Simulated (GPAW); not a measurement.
# KBr: electron bands

KBr in the cubic space group Fm3̄m, a = 6.600 Å. These bands were computed with PBE in GPAW (a plane-wave cutoff of 450 eV). Dots are the computed points. Zero is the top of the valence band.

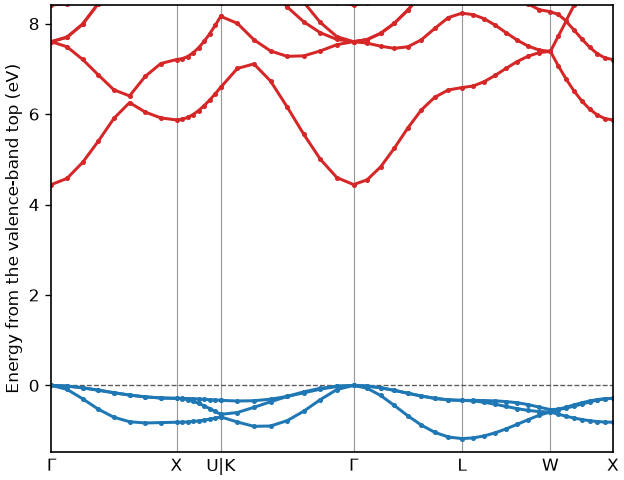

Both band edges lie at Γ on this path. The smallest gap on the path, 4.44 eV, is a vertical one to within 0.01 eV. The uppermost set of filled bands, three in number, spans 1.2 eV on these lines. PBE as a rule gives too small a gap, so the measured one is probably larger. The run leaves out spin–orbit coupling, which splits some of these bands by up to a few tenths of an eV.

| point | highest filled (eV) | lowest empty (eV) | difference (eV) |
| --- | --- | --- | --- |
| Γ | 0.00 | 4.44 | 4.44 |
| X | −0.29 | 5.87 | 6.16 |
| U | −0.33 | 6.59 | 6.92 |
| K | −0.33 | 6.59 | 6.92 |
| L | −0.33 | 6.59 | 6.92 |
| W | −0.53 | 7.39 | 7.92 |

Measured cost of this study's runs, whether or not they are used above (GPAW, PBE, KBr, 2 atoms, cutoff 450 eV), all on 8 MPI ranks of Arm Neoverse V1, shared host:

| run | k-mesh | wall time |
| --- | --- | --- |
| SCF | 6×6×6 | 8.8 s |
| bands | – | 11 s |

Each time is that of one step. Some steps read the files of earlier runs, which need not all be listed here.
